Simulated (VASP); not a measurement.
# TaAgO3: the band gap up a ladder of functionals, part 2 of 5

Wanted: bands and gap of TaAgO3 from one functional after another. The start is a cell from a database of measured crystal structures.

VASP 6.6.1, plane waves and PAW; the level of theory is named at each step.

Still holding for the runs below: Spin-orbit coupling is off here; with elements this heavy it splits and shifts levels by tenths of an eV or more.

So far, least gap on mesh and path (eV): step 2 (bands, level LDA, k 3×3×3) 1.90.

### Step 3. Bands with PBEsol, k 3×3×3

This step: PBEsol; plane waves and PAW (Ta_pv, Ag, O) (VASP 6.6.1).

PBEsol restores the gradient expansion of exchange and is tuned for the cells of solids.

File INCAR:

```
SYSTEM = TaAgO3
PREC = Accurate
ENCUT = 520
EDIFF = 1E-06
NELM = 100
ISMEAR = 0
SIGMA = 0.02
LREAL = .FALSE.
ALGO = Normal
GGA = PS
NBANDS = 64
LASPH = .TRUE.
LORBIT = 11
LWAVE = .FALSE.
LCHARG = .FALSE.
KPAR = 2
NCORE = 4
```

File POSCAR:

```
TaAgO3
1.0
    2.7640500000      1.5958250116      4.5719666667
   -2.7640500000      1.5958250116      4.5719666667
    0.0000000000     -3.1916500231      4.5719666667
Ta Ag O
2 2 6
Direct
    0.0000000000      0.0000000000      0.0000000000
    0.5000000000      0.5000000000      0.5000000000
    0.2492000000      0.2492000000      0.2492000000
    0.7492000000      0.7492000000      0.7492000000
    0.8108000000      0.7009000000      0.2413000000
    0.2413000000      0.8108000000      0.7009000000
    0.7009000000      0.2413000000      0.8108000000
    0.7413000000      0.2009000000      0.3108000000
    0.2009000000      0.3108000000      0.7413000000
    0.3108000000      0.7413000000      0.2009000000
```

File KPOINTS:

```
Automatic mesh
0
Gamma
3 3 3
0 0 0
```

File KPOINTS_OPT:

```
Line mode
12
Line-mode
Reciprocal
  0.00000000   0.00000000   0.00000000 GAMMA
  0.50000000   0.00000000   0.00000000 L

  0.50000000   0.00000000   0.00000000 L
  0.50000000   0.24788857  -0.24788857 B1

  0.75211143   0.50000000   0.24788857 B
  0.50000000   0.50000000   0.50000000 Z

  0.50000000   0.50000000   0.50000000 Z
  0.00000000   0.00000000   0.00000000 GAMMA

  0.00000000   0.00000000   0.00000000 GAMMA
  0.37394429   0.00000000  -0.37394429 X

  0.62605571   0.37394429   0.00000000 Q
  0.50000000   0.50000000   0.00000000 F

  0.50000000   0.50000000   0.00000000 F
  0.62605571   0.62605571   0.24788857 P1

  0.62605571   0.62605571   0.24788857 P1
  0.50000000   0.50000000   0.50000000 Z

  0.50000000   0.00000000   0.00000000 L
  0.75211143   0.37394429   0.37394429 P
```

PAW data sets: Ta_pv, Ag and O (PBE family, release 64).

Run with:

```bash
$ mpirun -np 8 vasp_std
```

What it wrote:

```text
[banner, memory and clock lines left out]
running    8 mpi-ranks, on    1 nodes
 distrk:  each k-point on    4 cores,    2 groups
 distr:  one band on    4 cores,    1 groups

 POSCAR found type information on POSCAR TaAgO
 POSCAR found :  3 types and      10 ions
 [... a notice as in an earlier step ...]

 LDA part: xc-table for (Slater+PW92), standard interpolation
 POSCAR, INCAR and KPOINTS ok, starting setup
 FFT: planning ... GRIDC
 FFT: planning ... GRID_SOFT
 FFT: planning ... GRID
 WAVECAR not read
 entering main loop
       N       E                     dE             d eps       ncg     rms          rms(c)
DAV:   1     0.688029288568E+03    0.68803E+03   -0.41393E+04   768   0.128E+03
DAV:   2    -0.435435265691E+02   -0.73157E+03   -0.68040E+03   856   0.366E+02
DAV:   3    -0.972632241762E+02   -0.53720E+02   -0.52904E+02   912   0.101E+02
DAV:   4    -0.978351593218E+02   -0.57194E+00   -0.57125E+00   848   0.111E+01
DAV:   5    -0.978396930008E+02   -0.45337E-02   -0.45335E-02   912   0.928E-01    0.490E+01
DAV:   6    -0.834627798982E+02    0.14377E+02   -0.32299E+01   824   0.362E+01    0.178E+01
DAV:   7    -0.830374301309E+02    0.42535E+00   -0.30141E+00   864   0.106E+01    0.141E+01
DAV:   8    -0.829821875296E+02    0.55243E-01   -0.15469E+00   872   0.600E+00    0.638E+00
DAV:   9    -0.828767370211E+02    0.10545E+00   -0.18425E-01   816   0.240E+00    0.719E-01
DAV:  10    -0.828715587702E+02    0.51783E-02   -0.33553E-02   872   0.826E-01    0.492E-01
DAV:  11    -0.828713074380E+02    0.25133E-03   -0.11732E-03   864   0.206E-01    0.146E-01
DAV:  12    -0.828712540235E+02    0.53414E-04   -0.12784E-04   848   0.635E-02    0.740E-02
DAV:  13    -0.828712387236E+02    0.15300E-04   -0.11482E-04   880   0.502E-02    0.126E-02
DAV:  14    -0.828712378852E+02    0.83842E-06   -0.38103E-06   816   0.108E-02
   1 F= -.82871238E+02 E0= -.82871238E+02  d E =-.153110E-39
 Start KPOINTS_OPT (optional k-point list driver)
k-point batch [1-6\108]
       N       E                     dE             ncg
DAV:   1     0.179972523161E+04   -0.14950E+03      768
DAV:   2    -0.241942008222E+04   -0.42191E+04      872
DAV:   3    -0.271675153851E+04   -0.29733E+03      888
DAV:   4    -0.272031639595E+04   -0.35649E+01      912
DAV:   5    -0.272035736683E+04   -0.40971E-01      872
DAV:   6    -0.272035827620E+04   -0.90937E-03      912
DAV:   7    -0.272035829760E+04   -0.21404E-04      832
DAV:   8    -0.272035829812E+04   -0.51533E-06      672
[...]
k-point batch [103-108\108]
       N       E                     dE             ncg
DAV:   1     0.187900571642E+04   -0.10244E+05      768
DAV:   2    -0.243570374360E+04   -0.43147E+04      864
DAV:   3    -0.274019651004E+04   -0.30449E+03      880
DAV:   4    -0.274379780229E+04   -0.36013E+01      896
DAV:   5    -0.274382766420E+04   -0.29862E-01      840
DAV:   6    -0.274382802414E+04   -0.35994E-03      880
DAV:   7    -0.274382803417E+04   -0.10034E-04      792
DAV:   8    -0.274382803455E+04   -0.37424E-06      688
```

Run time: 39 s. Hardware: 8 MPI ranks of Intel Xeon 6975P-C (Granite Rapids), shared host; peak memory 1.5 GiB.

Parts of OUTCAR (step 3):

```text
 Found      6 irreducible k-points:

   NELECT =      80.0000    total number of electrons

 E-fermi :   3.9748

 k-point     1 :       0.0000    0.0000    0.0000
  band No.  band energies     occupation
    ...
     36       3.0896      2.00000
     37       3.0896      2.00000
     38       3.3114      2.00000
     39       3.6947      2.00000
     40       3.6947      2.00000
     41       5.9060      0.00000
     42       6.0144      0.00000
     43       6.0144      0.00000
     44       6.0848      0.00000
     45       7.9603      0.00000
    ...

 k-point     2 :       0.3333    0.0000   -0.0000
  band No.  band energies     occupation
    ...
     36       3.3830      2.00000
     37       3.4129      2.00000
     38       3.4455      2.00000
     39       3.7270      2.00000
     40       3.7897      2.00000
     41       6.5745      0.00000
     42       7.0203      0.00000
     43       7.1534      0.00000
     44       7.9881      0.00000
     45       8.3513      0.00000
    ...

  Total        0.3849933      0.3849933      1.0042724     -0.0000000      0.0000000      0.0000000
  in kB        5.0977476      5.0977476     13.2977033     -0.0000000      0.0000000      0.0000000
  external PRESSURE =       7.8310662 kB  Pullay stress =       0.0000000 kB

 POSITION                                       TOTAL-FORCE (eV/Angst)
 -----------------------------------------------------------------------------------
      0.00000      0.00000      0.00000         0.000000      0.000000      0.352083
      0.00000      0.00000      6.85795         0.000000      0.000000      0.352083
      0.00000      0.00000      3.41800         0.000000     -0.000000     -0.020549
      0.00000      0.00000     10.27595         0.000000     -0.000000     -0.020549
      0.30377      1.64226      8.01466         0.212593     -0.748479     -0.110511
     -1.57413     -0.55806      8.01466         0.541905      0.558350     -0.110511
      1.27036     -1.08420      8.01466        -0.754498      0.190128     -0.110511
      1.49369      0.51162      5.72867         0.754498      0.190128     -0.110511
     -0.30377     -1.54939      5.72867        -0.212593     -0.748479     -0.110511
     -1.18992      1.03777      5.72867        -0.541905      0.558350     -0.110511
 -----------------------------------------------------------------------------------
    total drift:                               -0.000000      0.000000     -0.001554

  FREE ENERGIE OF THE ION-ELECTRON SYSTEM (eV)
  ---------------------------------------------------
  free  energy   TOTEN  =       -82.8712378852 eV

  energy  without entropy=      -82.8712378852  energy(sigma->0) =      -82.87123789

 total charge
# of ion       s       p       d       tot
------------------------------------------
    1        0.354   6.367   2.079   8.801
    2        0.354   6.367   2.079   8.801
    3        0.166   0.138   9.391   9.696
    4        0.166   0.138   9.391   9.696
    5        1.564   3.482   0.000   5.046
    6        1.564   3.482   0.000   5.046
    7        1.564   3.482   0.000   5.046
    8        1.564   3.482   0.000   5.046
    9        1.564   3.482   0.000   5.046
   10        1.564   3.482   0.000   5.046
--------------------------------------------------
tot         10.426  33.904  22.940  67.271

[... 9 parts as in an earlier step ...]

[... 5 further parts left out ...]
```

The PAW data sets were made with PBE, which is usual practice but a small mismatch for other functionals.

Numbers from this step:

| Property | Result |
| --- | --- |
| SCF cycles | 14 |
| free energy (TOTEN) | -82.8712 eV |
| Fermi energy | 3.975 eV |
| pressure | 0.7831 GPa |
| least gap on mesh and path | 1.948 eV |
| least direct gap on mesh and path | 2.040 eV |

The electronic bands at the labelled points (eV, zero at the valence-band top; v1 is the highest filled band, c1 the lowest empty one):

```csv
point,v4,v3,v2,v1,c1,c2,c3,c4
Γ,-0.78,-0.56,-0.17,-0.17,2.04,2.15,2.15,2.22
L,-0.26,-0.26,-0.07,-0.07,3.48,3.48,4.09,4.09
B1,-0.38,-0.38,-0.21,-0.21,3.27,3.27,4.35,4.35
jump to B,-0.38,-0.38,-0.21,-0.21,3.27,3.27,4.35,4.35
Z,-0.23,-0.23,-0.23,-0.23,3.42,3.42,4.28,4.28
Γ,-0.78,-0.56,-0.17,-0.17,2.04,2.15,2.15,2.22
X,-0.48,-0.29,-0.20,-0.11,2.69,3.94,4.10,4.29
jump to Q,-0.48,-0.29,-0.20,-0.11,2.69,3.94,4.10,4.29
F,-0.21,-0.18,-0.12,-0.09,1.95,4.01,4.28,4.47
P1,-0.48,-0.24,-0.24,-0.09,2.69,3.98,4.12,4.51
Z,-0.23,-0.23,-0.23,-0.23,3.42,3.42,4.28,4.28
jump to L,-0.26,-0.26,-0.07,-0.07,3.48,3.48,4.09,4.09
P,-0.48,-0.24,-0.24,-0.09,2.69,3.98,4.12,4.51
```

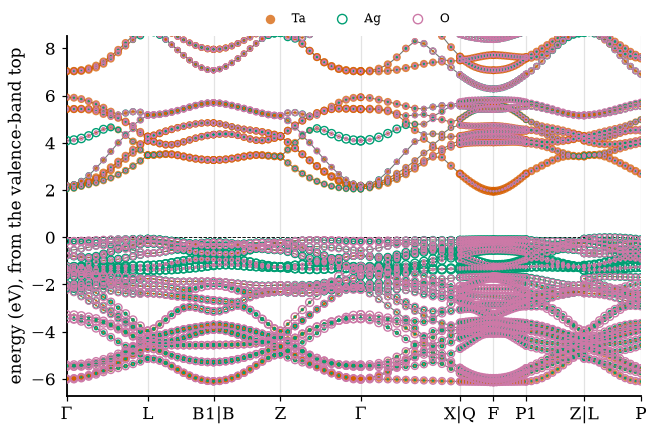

Electronic bands along the path; dots are coloured as in the legend, and their area grows with the weight.

Force by atom:

```csv
atom,x (eV/Å),y (eV/Å),z (eV/Å),size
Ta1,0.000,0.000,0.352,0.352
Ta2,0.000,0.000,0.352,0.352
Ag3,0.000,0.000,-0.021,0.021
Ag4,0.000,0.000,-0.021,0.021
O5,0.213,-0.748,-0.111,0.786
O6,0.542,0.558,-0.111,0.786
O7,-0.754,0.190,-0.111,0.786
O8,0.754,0.190,-0.111,0.786
O9,-0.213,-0.748,-0.111,0.786
O10,-0.542,0.558,-0.111,0.786
```

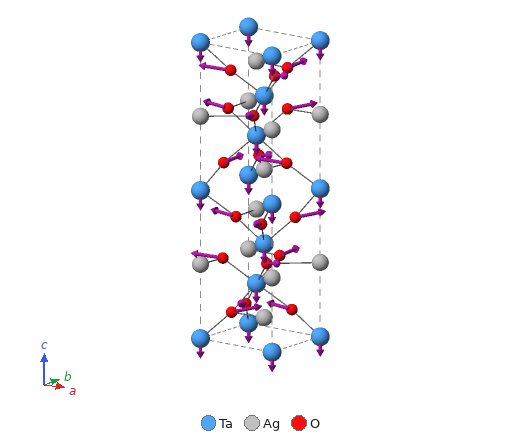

Force as arrows, the longest 0.786 eV/Å. Bonds to atoms that aren't drawn are left out. Some periodic images of atoms are drawn too.

The gap is 1.95 eV, indirect. Against LDA that is +0.05 eV; the cost is about the same.

### Step 4. Bands with r2SCAN, k 3×3×3

This step: r2SCAN; plane waves and PAW (Ta_pv, Ag, O) (VASP 6.6.1).

r2SCAN adds the kinetic-energy density, costs more than a GGA and is run with LASPH.

INCAR, as its differences from that of step 3:

```diff
@@ -9,5 +9,5 @@
 ALGO = Normal
-GGA = PS
+METAGGA = R2SCAN
+LASPH = .TRUE.
 NBANDS = 64
-LASPH = .TRUE.
 LORBIT = 11
```

POSCAR is that of step 3.

KPOINTS is that of step 3.

KPOINTS_OPT is that of step 3.

Run with:

```bash
$ mpirun -np 8 vasp_std
```

What it wrote:

```text
[banner, memory and clock lines left out]
running    8 mpi-ranks, on    1 nodes
[...]
[... a notice as in an earlier step ...]

 LDA part: xc-table for (None), standard interpolation
 POSCAR, INCAR and KPOINTS ok, starting setup
[...]
entering main loop
       N       E                     dE             d eps       ncg     rms          rms(c)
DAV:   1     0.571480137080E+03    0.57148E+03   -0.42369E+04   768   0.131E+03
DAV:   2    -0.181892474598E+03   -0.75337E+03   -0.70058E+03   856   0.375E+02
DAV:   3    -0.237600626848E+03   -0.55708E+02   -0.54892E+02   904   0.104E+02
DAV:   4    -0.238211510913E+03   -0.61088E+00   -0.61002E+00   864   0.115E+01
[...]
DAV:  13    -0.197881137818E+03    0.17318E-04   -0.87925E-05   848   0.871E-02    0.180E-02
DAV:  14    -0.197881137219E+03    0.59976E-06   -0.32270E-05   856   0.274E-02    0.466E-03
DAV:  15    -0.197881136817E+03    0.40120E-06   -0.95248E-07   496   0.693E-03
   1 F= -.19788114E+03 E0= -.19788114E+03  d E =-.125073E-36
 Start KPOINTS_OPT (optional k-point list driver)
k-point batch [1-6\108]
       N       E                     dE             ncg
DAV:   1     0.170476631078E+04   -0.24446E+03      768
DAV:   2    -0.267877684705E+04   -0.43835E+04      856
DAV:   3    -0.298570219239E+04   -0.30693E+03      872
DAV:   4    -0.298925017557E+04   -0.35480E+01      960
DAV:   5    -0.298928187555E+04   -0.31700E-01      808
DAV:   6    -0.298928246787E+04   -0.59232E-03      904
DAV:   7    -0.298928248826E+04   -0.20395E-04      848
DAV:   8    -0.298928248910E+04   -0.83855E-06      712
[...]
k-point batch [103-108\108]
       N       E                     dE             ncg
DAV:   1     0.178310814878E+04   -0.10340E+05      768
DAV:   2    -0.269609375106E+04   -0.44792E+04      864
DAV:   3    -0.300836045107E+04   -0.31227E+03      896
DAV:   4    -0.301184356781E+04   -0.34831E+01      880
DAV:   5    -0.301186835436E+04   -0.24787E-01      896
DAV:   6    -0.301186886888E+04   -0.51452E-03      880
DAV:   7    -0.301186888610E+04   -0.17216E-04      896
DAV:   8    -0.301186888677E+04   -0.66804E-06      680
```

Run time: 2.2 min. Hardware: 8 MPI ranks; peak memory 1.5 GiB; 16 min of CPU time.

OUTCAR, selected parts (step 4):

```text
  Total        1.9457971      1.9457971      2.0177909     -0.0000000      0.0000000     -0.0000000
  in kB       25.7645561     25.7645561     26.7178350     -0.0000000      0.0000000     -0.0000000
  external PRESSURE =      26.0823158 kB  Pullay stress =       0.0000000 kB

 POSITION                                       TOTAL-FORCE (eV/Angst)
 -----------------------------------------------------------------------------------
      0.00000      0.00000      0.00000         0.000000      0.000000      0.284399
      0.00000      0.00000      6.85795         0.000000      0.000000      0.284399
      0.00000      0.00000      3.41800         0.000000     -0.000000     -0.005048
      0.00000      0.00000     10.27595         0.000000     -0.000000     -0.005048
      0.30377      1.64226      8.01466         0.120929     -0.778663     -0.093117
     -1.57413     -0.55806      8.01466         0.613878      0.494060     -0.093117
      1.27036     -1.08420      8.01466        -0.734807      0.284604     -0.093117
      1.49369      0.51162      5.72867         0.734807      0.284604     -0.093117
     -0.30377     -1.54939      5.72867        -0.120929     -0.778663     -0.093117
     -1.18992      1.03777      5.72867        -0.613878      0.494060     -0.093117
 -----------------------------------------------------------------------------------
    total drift:                               -0.000000      0.000000     -0.002534

  FREE ENERGIE OF THE ION-ELECTRON SYSTEM (eV)
  ---------------------------------------------------
  free  energy   TOTEN  =      -197.8811368174 eV

  energy  without entropy=     -197.8811368174  energy(sigma->0) =     -197.88113682

[... 2 parts as in an earlier step ...]

[... 1 further part left out ...]
[key lines of the parts left out:]
E-fermi :   3.7922
```

At this level the cell is under a pressure of 2.6 GPa, so at these settings it is away from equilibrium.

The electronic bands at the labelled points (eV, zero at the valence-band top; v1 is the highest filled band, c1 the lowest empty one):

```csv
point,v4,v3,v2,v1,c1,c2,c3,c4
Γ,-0.78,-0.53,-0.20,-0.20,2.50,2.54,2.54,2.83
L,-0.27,-0.27,-0.06,-0.06,3.99,3.99,4.50,4.50
B1,-0.37,-0.37,-0.20,-0.20,3.66,3.66,4.76,4.76
jump to B,-0.37,-0.37,-0.20,-0.20,3.66,3.66,4.76,4.76
Z,-0.24,-0.24,-0.24,-0.24,3.94,3.94,4.67,4.67
Γ,-0.78,-0.53,-0.20,-0.20,2.50,2.54,2.54,2.83
X,-0.46,-0.29,-0.20,-0.11,3.10,4.34,4.50,4.73
jump to Q,-0.46,-0.29,-0.20,-0.11,3.10,4.34,4.50,4.73
F,-0.23,-0.18,-0.12,-0.08,2.37,4.42,4.68,4.86
P1,-0.45,-0.25,-0.24,-0.09,3.10,4.37,4.52,4.92
Z,-0.24,-0.24,-0.24,-0.24,3.94,3.94,4.67,4.67
jump to L,-0.27,-0.27,-0.06,-0.06,3.99,3.99,4.50,4.50
P,-0.45,-0.25,-0.24,-0.09,3.10,4.37,4.52,4.92
```

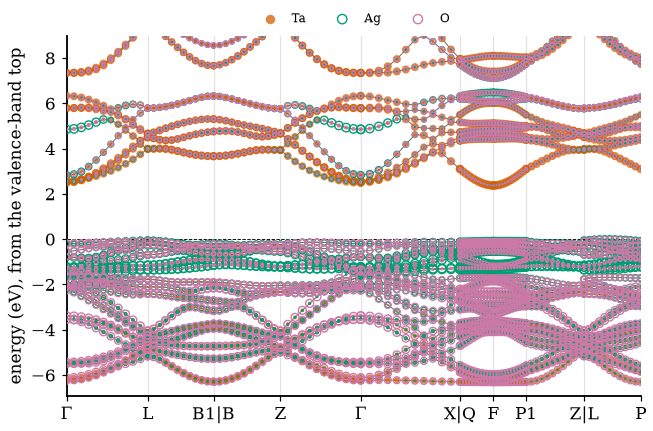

Electronic bands along the path; dots are coloured as in the legend, and their area grows with the weight.

The gap is 2.37 eV, indirect. Against LDA that is +0.47 eV; this run took 3.3 times the core time.

(Continued in part 3 of 5.)

[Lines on the potential files, build, host, timing and source positions are cut from VASP's logs without a mark.]

[Logs are printed without paths, hosts, clocks, repeated set-up lines and the standing remarks that a program may print on its own settings, such as how far it seeks lower states.]

[Hosts, paths, dates, database ids (printed as entryN), source tags and the programs' standing remarks are cut or masked in the printed files.]

[A measured line is paired with the nearest computed mode of its activity, which favours agreement.]

[In band tables of VASP the shares of atoms and orbitals are scaled to a sum of 1 inside the atoms' spheres.]
